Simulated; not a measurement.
## CdTe: geometry relaxation

- system: CdTe (F-43m, 2 atoms in the cell)
- method: DFT, PBE, plane waves, PAW, no spin polarisation

The structure derives from a Materials Project entry.

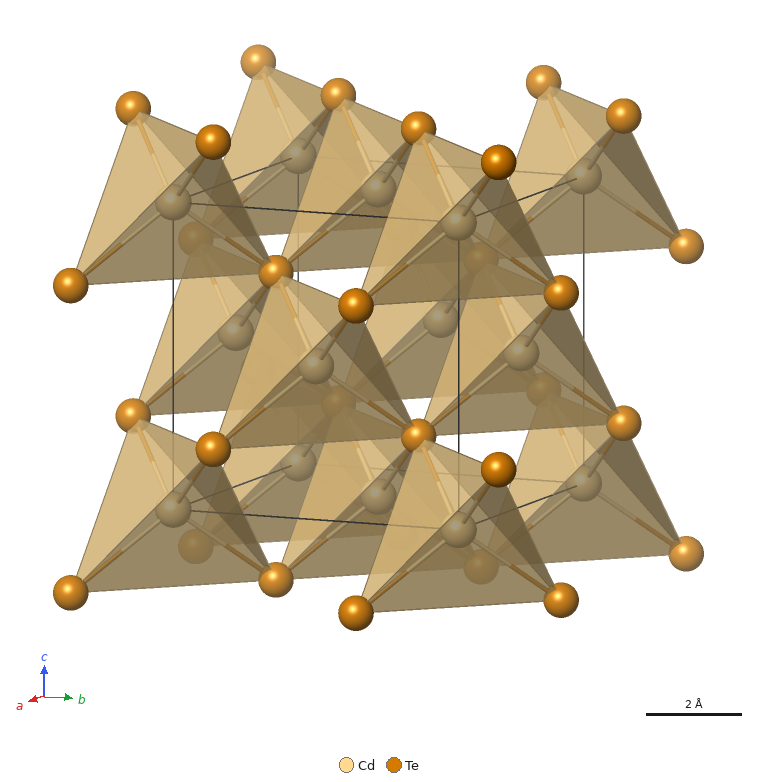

**Figure 1.** The input geometry (polyhedral view of the cell 4 times as large as that of the calculation, set on its symmetry axes, seen at an oblique angle; polyhedra are completed across the faces of the cell).

Key numbers

```json
{"quantity": "outcome", "value": "converged"}
{"quantity": "space group (tolerance 0.01 Å)", "value": "F-43m (216)"}
{"quantity": "electrons treated", "value": "36"}
{"quantity": "free energy", "value": "−15235.3387 eV"}
{"quantity": "Fermi energy", "value": "6.888 eV"}
{"quantity": "gap on the k-point mesh", "value": "0.58 eV"}
{"quantity": "pressure", "value": "−0.02 GPa"}
{"quantity": "final volume", "value": "72.51 Å³"}
{"quantity": "largest force (length of the vector) at the end", "value": "under 0.001 eV/Å"}
{"quantity": "final cell", "value": "a = 4.681 Å, b = 4.681 Å, c = 4.681 Å, α = 60.00°, β = 60.00°, γ = 60.00°"}
{"quantity": "hardware", "value": "4 threads of Intel Xeon @ 2.70GHz, 189 GiB of memory available, shared host"}
{"quantity": "wall time", "value": "11 s (CPU time 37 s)"}
{"quantity": "peak memory", "value": "0.46 GiB"}
```

Remarks

These settings are looser than, or depart from, a standard set-up, so the numbers are not reference values for this system.

Input
```yaml
crystal:
  lattice:
    - [0.0, 3.28211356, 3.28211356]
    - [3.28211356, 0.0, 3.28211356]
    - [3.28211356, 3.28211356, 0.0]
  atoms:
    - { symbol: Cd, position: [0.0, 0.0, 0.0] }
    - { symbol: Te, position: [0.75, 0.75, 0.75] }
basis:
  ecutwfc: 420
kpoints:
  mp_grid: { grid: [8, 8, 8] }
hamiltonian:
  xc: pbe
scf:
  occupations: { method: gaussian, width: 0.02 }
output:
  forces: true
  stress: true
  eigenvalues: true
  write_density: true
  write_potential: true
  elf: true
  volumetric_format: npy
relax:
  adjacent_minimum: "off"
  f_tol: 0.005
  max_steps: 80
  cell: { stress_tol: 0.05 }
```

Run as:
```bash
dft run input.yaml --threads 4 --pin off --max-ram 8192MiB --backend cpu --events-out ev --progress --plain --runs-dir out
```

Output
```
Engine: dft, x86_64-unknown-linux-gnu
Pseudopotentials: kind: paw
Pseudopotential: Cd, paw, valence charge 20, recommended cutoff 420 eV (normal), Cd.paw
Pseudopotential: Te, paw, valence charge 16, recommended cutoff 420 eV (normal), Te.paw
Functional definition: PBE
  parameter kappa = 0.804
  parameter beta = 0.06672455060314922
  exchange = pbe_x(kappa = kappa, mu = beta*pi^2/3)
  correlation = pbe_c(beta = beta)
Crystal: 2 atoms, lattice volume = 70.712 Å³
Basis set: ecut = 420 eV, 1411 PW (Γ), exchange–correlation on 64×64×64 points (8 copies of the dense FFT grid, shifted against one another)
Bands: 22, of which v1, the nominal top of the filled ones, is band 18 counted from 1 (17 counted from 0)
Symmetry: 24 space group operations
Space group: F-43m (ITA 216), of the structure as read, at distance tolerance 4.1e-5 Å
k-points: 29 of 512 (time reversal used)
Non-local potential: Cd, projectors of the file, l = 0: 3, l = 1: 2, l = 2: 2, l = 3: 1
Non-local potential: Te, projectors of the file, l = 0: 2, l = 1: 2, l = 2: 2, l = 3: 2
PAW form: soft (Blöchl's): semilocal exchange-correlation on the pseudo side does not see the compensation charge
PAW one-centre angular grid: Cd, 590 points (default); XC on 64 Gauss nodes
PAW one-centre angular grid: Te, 590 points (default); XC on 64 Gauss nodes
Initial density: superposition of atomic densities (neutral atoms: chi_scale 0, normalization atom), corrected by the library's trained network
Initial wavefunctions: pseudopotential atomic-orbital guess
Functional: x = pbe(κ = 0.804, μ = 0.2195149727645171), c = pbe(β = 0.06672455060314922)
SCF iter   1: F=—  HF=-15235.334477 eV  |F-HF|=—  |Δ(HF+E_count)|=         —  Δρ=1.47e-3  dr2=3.86e-3  ethr=1.77e-3  ⟨swp⟩=6.2  Hψ=3043  notcnv=0
preconditioner: auto → none  [insulator: Δε(μ)=0.634 eV  Ē_g=11.261 eV  σ=0.020 eV  W_gap=1.00  n_scr=14 (ndim 8)  ℏωp=18.7 eV  f_vac=0.200  D(μ)=0.00/eV (n_scr^D=0)  ε∞_Penn≈3.8]
SCF iter   2: F=—  HF=-15235.333668 eV  |F-HF|=—  |Δ(HF+E_count)|=   8.09e-4  Δρ=5.46e-4  dr2=2.19e-4  ethr=1.07e-5  ⟨swp⟩=2.7  Hψ=1282  notcnv=0
SCF iter   3: F=—  HF=-15235.333726 eV  |F-HF|=—  |Δ(HF+E_count)|=   5.81e-5  Δρ=2.04e-4  dr2=3.13e-5  ethr=6.07e-7  ⟨swp⟩=3.0  Hψ=1227  notcnv=0
SCF iter   4: F=—  HF=-15235.333757 eV  |F-HF|=—  |Δ(HF+E_count)|=   3.06e-5  Δρ=8.92e-5  dr2=8.38e-6  ethr=8.70e-8  ⟨swp⟩=2.2  Hψ=952  notcnv=0
SCF iter   5: F=—  HF=-15235.333770 eV  |F-HF|=—  |Δ(HF+E_count)|=   1.37e-5  Δρ=2.51e-5  dr2=5.52e-7  ethr=2.33e-8  ⟨swp⟩=2.0  Hψ=899  notcnv=0
SCF iter   6: F=-15235.333772 eV  HF=-15235.333772 eV  |F-HF|=4.02e-8  |Δ(HF+E_count)|=   1.92e-6  Δρ=3.24e-6  dr2=9.29e-9  ethr=2.78e-10  ⟨swp⟩=11.8  Hψ=4570  notcnv=0
SCF 1 converged in 6 iterations: F = -15235.333772 eV  dr2 = 9.29e-9
  greatest PAW one-centre occupation: 1.000 electrons in one spin orbital (limit 2), on the Cd atom at site 0 (counted from 0), in its partial waves of l = 0
relax step   1: F+E_penalty+E_count = -15235.33377241 eV  Δ(F+E_penalty+E_count) = +0.000e0 eV  max|allowed force component| = 8.211e-17 eV/Å  Δτ_max = 0.0000 Å  P = +0.917 GPa  Ω = 70.712 Å³  (6 SCF iters, dr2 threshold 1.00e-7 eV, accepted)
Crystal: 2 atoms, lattice volume = 73.070 Å³
Initial density: handed on by an earlier stage of this run
Initial wavefunctions: those handed on with the density
iter 1 solved again at ethr=6.38e-7 eV; its pass at ethr=3.10e-3 eV (dr2=2.30e-4 eV) is discarded
SCF iter   1: F=—  HF=-15235.337674 eV  |F-HF|=—  |Δ(HF+E_count)|=         —  Δρ=5.88e-4  dr2=2.63e-4  ethr=6.38e-7  ⟨swp⟩=2.0  Hψ=3912  notcnv=0
preconditioner: auto → none  [insulator: Δε(μ)=0.568 eV  Ē_g=11.120 eV  σ=0.020 eV  W_gap=1.00  n_scr=14 (ndim 8)  ℏωp=18.4 eV  f_vac=0.209  D(μ)=0.00/eV (n_scr^D=0)  ε∞_Penn≈3.7]
SCF iter   2: F=—  HF=-15235.337679 eV  |F-HF|=—  |Δ(HF+E_count)|=   5.37e-6  Δρ=2.55e-4  dr2=5.15e-5  ethr=6.38e-7  ⟨swp⟩=1.8  Hψ=670  notcnv=0
SCF iter   3: F=—  HF=-15235.337686 eV  |F-HF|=—  |Δ(HF+E_count)|=   6.78e-6  Δρ=6.67e-5  dr2=4.87e-6  ethr=1.43e-7  ⟨swp⟩=2.0  Hψ=899  notcnv=0
SCF iter   4: F=—  HF=-15235.337685 eV  |F-HF|=—  |Δ(HF+E_count)|=   5.68e-7  Δρ=2.68e-5  dr2=5.26e-7  ethr=1.35e-8  ⟨swp⟩=3.0  Hψ=1196  notcnv=0
SCF iter   5: F=-15235.337685 eV  HF=-15235.337685 eV  |F-HF|=4.27e-8  |Δ(HF+E_count)|=   6.43e-8  Δρ=8.14e-6  dr2=3.16e-8  ethr=5.56e-10  ⟨swp⟩=10.1  Hψ=4580  notcnv=0
SCF 2 converged in 5 iterations: F = -15235.337685 eV  dr2 = 3.16e-8
relax step   2: F+E_penalty+E_count = -15235.33768545 eV  Δ(F+E_penalty+E_count) = -3.913e-3 eV  max|allowed force component| = 3.787e-17 eV/Å  Δτ_max = 0.0000 Å  P = -0.280 GPa  Ω = 73.070 Å³  energy of the carried Pulay correction = -5.041e-4 eV  (5 SCF iters, dr2 threshold 2.00e-7 eV, accepted)
Crystal: 2 atoms, lattice volume = 72.505 Å³
iter 1 solved again at ethr=1.88e-7 eV; its pass at ethr=3.10e-3 eV (dr2=6.76e-5 eV) is discarded
SCF iter   1: F=—  HF=-15235.338325 eV  |F-HF|=—  |Δ(HF+E_count)|=         —  Δρ=1.38e-4  dr2=1.42e-5  ethr=1.88e-7  ⟨swp⟩=3.0  Hψ=3717  notcnv=0
preconditioner: auto → none  [insulator: Δε(μ)=0.582 eV  Ē_g=11.150 eV  σ=0.020 eV  W_gap=1.00  n_scr=14 (ndim 8)  ℏωp=18.5 eV  f_vac=0.204  D(μ)=0.00/eV (n_scr^D=0)  ε∞_Penn≈3.8]
SCF iter   2: F=—  HF=-15235.338322 eV  |F-HF|=—  |Δ(HF+E_count)|=   3.19e-6  Δρ=5.65e-5  dr2=2.52e-6  ethr=3.94e-8  ⟨swp⟩=2.2  Hψ=810  notcnv=0
SCF iter   3: F=—  HF=-15235.338323 eV  |F-HF|=—  |Δ(HF+E_count)|=   4.64e-7  Δρ=1.48e-5  dr2=2.57e-7  ethr=7.00e-9  ⟨swp⟩=2.0  Hψ=899  notcnv=0
SCF iter   4: F=-15235.338323 eV  HF=-15235.338323 eV  |F-HF|=2.66e-9  |Δ(HF+E_count)|=   3.97e-8  Δρ=5.17e-6  dr2=1.76e-8  ethr=5.43e-10  ⟨swp⟩=10.1  Hψ=4567  notcnv=0
SCF 3 converged in 4 iterations: F = -15235.338323 eV  dr2 = 1.76e-8
relax step   3: F+E_penalty+E_count = -15235.33832257 eV  Δ(F+E_penalty+E_count) = -6.371e-4 eV  max|allowed force component| = 3.094e-17 eV/Å  Δτ_max = 0.0000 Å  P = -0.013 GPa  Ω = 72.505 Å³  energy of the carried Pulay correction = -3.859e-4 eV  (4 SCF iters, dr2 threshold 1.95e-7 eV, accepted)
Initial wavefunctions: pseudopotential atomic-orbital guess (no wavefunctions were taken with the density)
iter 1 solved again at ethr=9.68e-8 eV; its pass at ethr=3.10e-3 eV (dr2=3.48e-5 eV) is discarded
SCF iter   1: F=—  HF=-15235.337742 eV  |F-HF|=—  |Δ(HF+E_count)|=         —  Δρ=1.68e-4  dr2=7.63e-7  ethr=9.68e-8  ⟨swp⟩=4.0  Hψ=4780  notcnv=0
preconditioner: auto → none  [insulator: Δε(μ)=0.585 eV  Ē_g=11.151 eV  σ=0.020 eV  W_gap=1.00  n_scr=14 (ndim 8)  ℏωp=18.5 eV  f_vac=0.204  D(μ)=0.00/eV (n_scr^D=0)  ε∞_Penn≈3.8]
SCF iter   2: F=—  HF=-15235.338457 eV  |F-HF|=—  |Δ(HF+E_count)|=   7.15e-4  Δρ=8.31e-5  dr2=1.71e-7  ethr=2.12e-9  ⟨swp⟩=3.1  Hψ=1294  notcnv=0
SCF iter   3: F=—  HF=-15235.338678 eV  |F-HF|=—  |Δ(HF+E_count)|=   2.21e-4  Δρ=2.19e-5  dr2=4.55e-8  ethr=4.76e-10  ⟨swp⟩=2.2  Hψ=905  notcnv=0
SCF iter   4: F=—  HF=-15235.338692 eV  |F-HF|=—  |Δ(HF+E_count)|=   1.41e-5  Δρ=5.22e-6  dr2=2.26e-9  ethr=1.26e-10  ⟨swp⟩=2.1  Hψ=884  notcnv=0
SCF iter   5: F=—  HF=-15235.338693 eV  |F-HF|=—  |Δ(HF+E_count)|=   7.91e-7  Δρ=8.98e-7  dr2=2.18e-10  ethr=6.28e-12  ⟨swp⟩=2.2  Hψ=1021  notcnv=0
SCF iter   6: F=—  HF=-15235.338693 eV  |F-HF|=—  |Δ(HF+E_count)|=   2.23e-8  Δρ=1.68e-7  dr2=2.36e-11  ethr=1.00e-12  ⟨swp⟩=2.0  Hψ=899  notcnv=0
SCF iter   7: F=-15235.338693 eV  HF=-15235.338693 eV  |F-HF|=3.64e-12  |Δ(HF+E_count)|=  4.00e-10  Δρ=2.58e-8  dr2=7.23e-13  ethr=1.00e-12  ⟨swp⟩=6.2  Hψ=2689  notcnv=0
SCF 4 converged in 7 iterations: F = -15235.338693 eV  dr2 = 7.23e-13
relax step   4: F+E_penalty+E_count = -15235.33869301 eV  Δ(F+E_penalty+E_count) = -3.704e-4 eV  max|allowed force component| = 3.238e-17 eV/Å  Δτ_max = 0.0000 Å  P = -0.015 GPa  Ω = 72.505 Å³  stress off target by 1.53e-2 GPa  SCF on the basis re-selected at this cell (its energy is not comparable with the rows above)  (7 SCF iters)
```

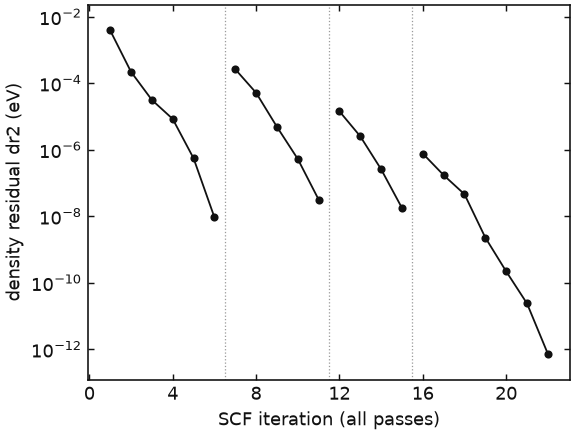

**Figure 2.** Convergence of the self-consistent field: density residual dr2 against the SCF iteration. The dotted lines part the SCF passes of the relaxation: geometry steps, rejected trials and re-solves on a re-selected basis. The passes take 6, 5, 4 and 7 iterations.

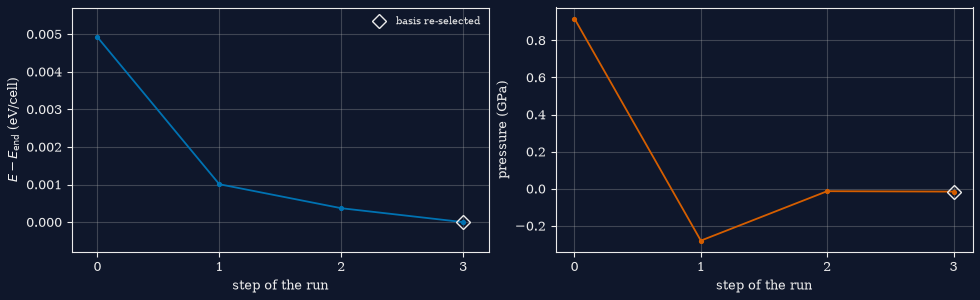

**Figure 3.** Progress of the relaxation, step by step (the first geometry is step 0 here and step 1 in the log).

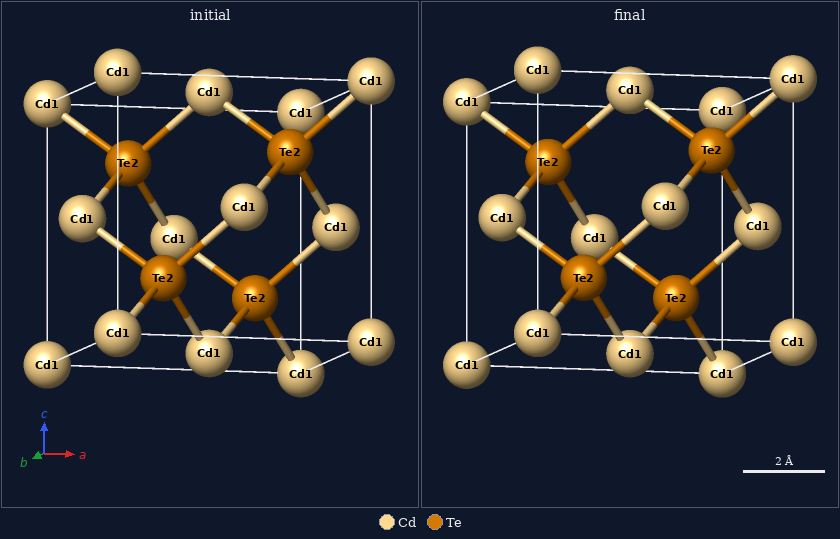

**Figure 4.** Before (left) and after (right) the relaxation, at one scale (ball-and-stick view of the cell 4 times as large as that of the calculation, set on its symmetry axes, seen at an oblique angle). No atom moves by more than 0.005 Å relative to the cell. The drawn cell changes as follows: a = b = c 6.564 → 6.619 Å (+0.8 %); the volume changes by +2.5 %. Among the contacts that change: Cd1–Te2 2.842 → 2.866 Å. The space group stays F-43m (No. 216). Over 2 geometry steps the energy falls by 4.6 meV per cell of the calculation. All forces vanish by symmetry, so only the cell relaxes. The pressure goes from 0.92 to −0.02 GPa. A last SCF at the same geometry on a re-selected plane-wave basis shifts the energy by −0.4 meV per cell of the calculation. (Atoms are counted from 1 in the order of the input.)

```
basis re-selected at this cell: Δ(F+E_penalty+E_count) = -3.704e-4 eV, ΔP = -0.002 GPa vs the last step (what re-selecting the basis moved, of the pressure what is left beyond the Pulay correction that the steps carried, after the strain that the cell walked since its last selection, with what the two solves' SCF thresholds leave and, on support functions, any second-order correction that the steps lacked; it is no measure of the basis error at this ecutwfc). This SCF's stress stands 1.53e-2 GPa from its target on what of the cell is left free (relax.cell.stress_tol is 5.00e-2 GPa) and its largest allowed force component is 3.24e-17 eV/Å (relax.f_tol is 5.00e-3 eV/Å): within both
SCF converged after 7 iterations
Free energy (F): -15235.338693 eV
Harris-Foulkes:  -15235.338693 eV  (|F-HF|=3.64e-12)
Internal energy: -15235.338693 eV  (E = F + TS)
E sigma→0 (E₀):  -15235.338693 eV
Fermi energy:    6.888134 eV
--- Per-component energies (eV) ---
  E_band       = -815.319574
  E_kinetic    = 684.544702
  E_local      = -5556.605252  (includes V_loc(G=0)·N_el)
  E_nonlocal   = -276.744589
  E_hartree    = 2789.682109
  E_xc         = -300.454994
  E_vxc        = -324.980601  (∫ρ·V_xc dr)
  E_paw        = -8746.041096  (= ΣΔE_a)
  E_vpaw       = -920.897840  (= ΣTr[D̂ρ^β])
  E_aug_tail   = -0.000160  (compensation charges beyond the density's cutoff)
  E_ewald      = -3829.719413
  E_smearing   = -0.000000  (= −TS)
  E_closure    = 0.000000  (closes the sum)
  Σ components = -15235.338693   (vs F -15235.338693, Δ=0.00e0)
--- Forces (eV/Å), atoms counted from 1 ---
  atom   1  Cd     0.00000000     0.00000000     0.00000000
  atom   2  Te     0.00000000    -0.00000000    -0.00000000
  max |Σ_I F_I| component: 4.11e-17 eV/Å
--- Stress (GPa, compression-positive) ---
       -0.015347      -0.000000      -0.000000
       -0.000000      -0.015347       0.000000
       -0.000000       0.000000      -0.015347
  P = ⅓ Tr σ = -0.0153 GPa (-0.153 kbar)
--- Band table (eV; the first three rows and the last of 29) ---
  k-point 0: bands = ["-95.3812", "-56.4434", "-56.4434", "-56.4434", "-29.2937", "-29.2937", "-29.2937", "-29.2878", "-29.2878", "-4.2356", "-1.4847", "-1.4847", "-1.4847", "-1.2678", "-1.2678", "6.5958", "6.5958", "6.5958", "7.1797", "11.2495", "11.2495", "11.2495"]
  k-point 1: bands = ["-95.3812", "-56.4434", "-56.4434", "-56.4434", "-29.2937", "-29.2937", "-29.2937", "-29.2878", "-29.2878", "-4.1854", "-1.4755", "-1.4755", "-1.4422", "-1.2684", "-1.2684", "5.4159", "6.4762", "6.4762", "8.0761", "11.1969", "11.4428", "11.4428"]
  k-point 2: bands = ["-95.3812", "-56.4434", "-56.4434", "-56.4434", "-29.2937", "-29.2936", "-29.2936", "-29.2877", "-29.2877", "-4.0641", "-1.4550", "-1.4550", "-1.3050", "-1.2679", "-1.2679", "4.0371", "6.2199", "6.2199", "8.4770", "11.7618", "11.7618", "11.8433"]
  k-point 28: bands = ["-95.3812", "-56.4434", "-56.4434", "-56.4434", "-29.2937", "-29.2936", "-29.2933", "-29.2877", "-29.2875", "-3.7930", "-1.3835", "-1.3761", "-1.2914", "-1.2662", "-0.7831", "2.7097", "4.5190", "4.6581", "10.6277", "11.2988", "12.0845", "12.9379"]
--- Relaxed structure (3 steps of the walk, 3 accepted, 1 SCFs on fresh bases) ---
  F+E_penalty+E_count = -15235.33869301 eV   max|allowed force component| = 3.238e-17 eV/Å   (the final SCF, on the basis selected at the relaxed cell)
  cell:  # Å, volume = 72.5051 Å³
    - [3.668667863684825e-33, 3.3096311560643326, 3.3096311560643326]
    - [3.3096311560643326, 6.318261320790531e-33, 3.3096311560643326]
    - [3.3096311560643326, 3.3096311560643326, 7.337335727369648e-33]
  atoms:
    - { symbol: Cd, position: [1.418089476141045e-33, -1.418089476141045e-33, -1.2811704922377717e-33] }
    - { symbol: Te, position: [0.7500000000000001, 0.7500000000000001, 0.7500000000000001] }
```

Trajectory as extended XYZ (Å, eV, eV/Å), 4 frames, from step=1 to step=4
```
2
Lattice="0.0000 3.2821 3.2821 3.2821 0.0000 3.2821 3.2821 3.2821 0.0000" Properties=species:S:1:pos:R:3:forces:R:3 step=1 energy=-15235.33377 pressure_GPa=0.92
Cd    0.0000    0.0000    0.0000    0.0000   0.0000   0.0000
Te    4.9232    4.9232    4.9232    0.0000   0.0000   0.0000
2
Lattice="0.0000 3.3182 3.3182 3.3182 0.0000 3.3182 3.3182 3.3182 0.0000" Properties=species:S:1:pos:R:3:forces:R:3 step=2 energy=-15235.33769 pressure_GPa=-0.28
Cd    0.0000    0.0000    0.0000    0.0000   0.0000   0.0000
Te    4.9773    4.9773    4.9773    0.0000   0.0000   0.0000
2
Lattice="0.0000 3.3096 3.3096 3.3096 0.0000 3.3096 3.3096 3.3096 0.0000" Properties=species:S:1:pos:R:3:forces:R:3 step=3 energy=-15235.33832 pressure_GPa=-0.01
Cd    0.0000    0.0000    0.0000    0.0000   0.0000   0.0000
Te    4.9644    4.9644    4.9644    0.0000   0.0000   0.0000
2
Lattice="0.0000 3.3096 3.3096 3.3096 0.0000 3.3096 3.3096 3.3096 0.0000" Properties=species:S:1:pos:R:3:forces:R:3 step=4 energy=-15235.33869 pressure_GPa=-0.02
Cd    0.0000    0.0000    0.0000    0.0000   0.0000   0.0000
Te    4.9644    4.9644    4.9644    0.0000   0.0000   0.0000
```
